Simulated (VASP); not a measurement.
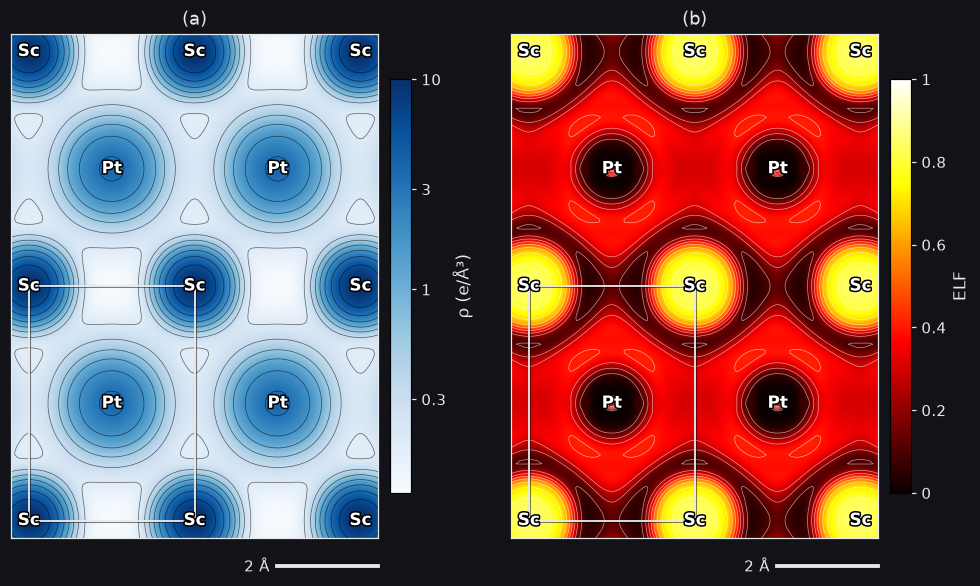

Figure. ScPt. (a) valence electron density; (b) ELF on the (110) plane of the conventional cell.

Space group Pm-3m.

The calculation used Kohn-Sham DFT of a periodic cell, PBEsol, VASP PAW PBE potentials, recommended (VASP 6.6.1).

```
Sc Pt
1.0
     3.27000    0.00000    0.00000
     0.00000    3.27000    0.00000
     0.00000    0.00000    3.27000
Sc Pt
1 1
Cartesian
  1.6350 1.6350 1.6350
  0.0000 0.0000 0.0000
```

Question: Read the bonding off the picture.

Answer: The plane passes through Sc and Pt nuclei.
Sc–Pt (2.83 Å): ρ at the midpoint is about 0.27 e/Å³, with its minimum of 0.23 e/Å³ about 1.2 Å from Sc; the ELF is about 0.30 at the midpoint.
Between the atoms the lowest density in this plane is 0.11 e/Å³.
The features right at Sc lie inside the PAW spheres, where the map follows smoothed inner orbitals and isn't to be read closely.

Timing: the PBEsol single point behind this (2 atoms in its input) needed 20 s of wall time on one MPI rank of Intel Xeon 6975P-C (Granite Rapids). Launch command: `mpirun -np 1 vasp_std > vasp.out`. The host was shared, so the time is rough.
